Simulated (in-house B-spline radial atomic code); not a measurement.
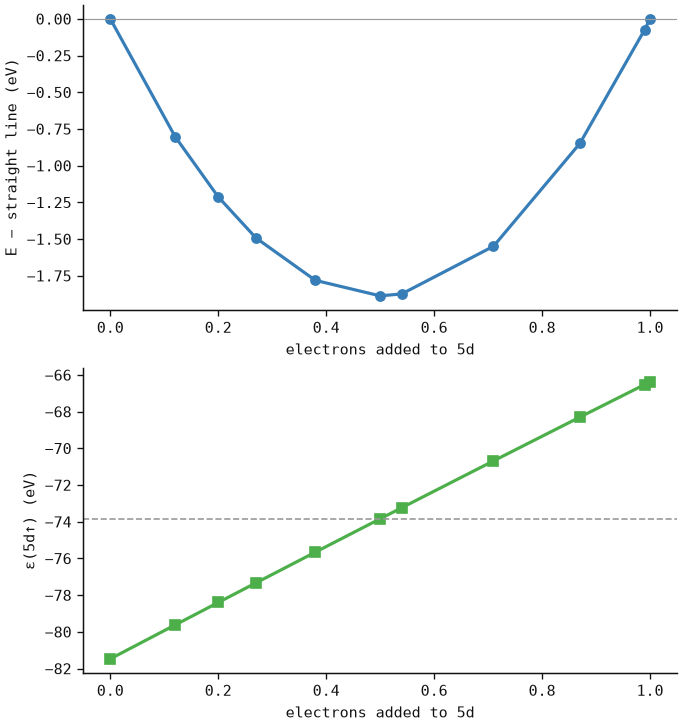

Method: scalar-relativistic (spin-free one-electron X2C) AM05, spin-polarised, spherical fractional occupations, Fermi nucleus, basis-set limit; computed with an in-house B-spline radial code. The occupation of the 5d shell is varied from Ir⁶⁺ ([Xe] 4f14 5d3 (high spin)) to Ir⁵⁺ ([Xe] 4f14 5d4 (high spin)), with spherical fractional occupations. The plot shows the total energy less the straight line between the end points, and the eigenvalue of 5d↑ (the dashed line is minus the energy to take the whole electron out).

### What does the shape say about the method?

The curve is convex (below the straight line), with the largest deviation among the points computed, −1.89 eV, at 0.5. The end points differ by 73.9 eV, the energy to take the electron out. The eigenvalue, which is the slope of the energy (Janak's theorem), moves from −81.5 eV at 0 to −66.4 eV at 1; for a straight line it would stay constant, and a parabola would sag by an eighth of this change, scaled to a whole electron, 1.89 eV. Convexity is the mark of the delocalisation error, which puts fractional charges too low; for p, d and f shells the spherical spreading of the fraction adds to it.

Timing: 11 timed runs behind this took 0.2 to 0.31 s of wall time each (median 0.21 s), on one thread (processor not recorded).
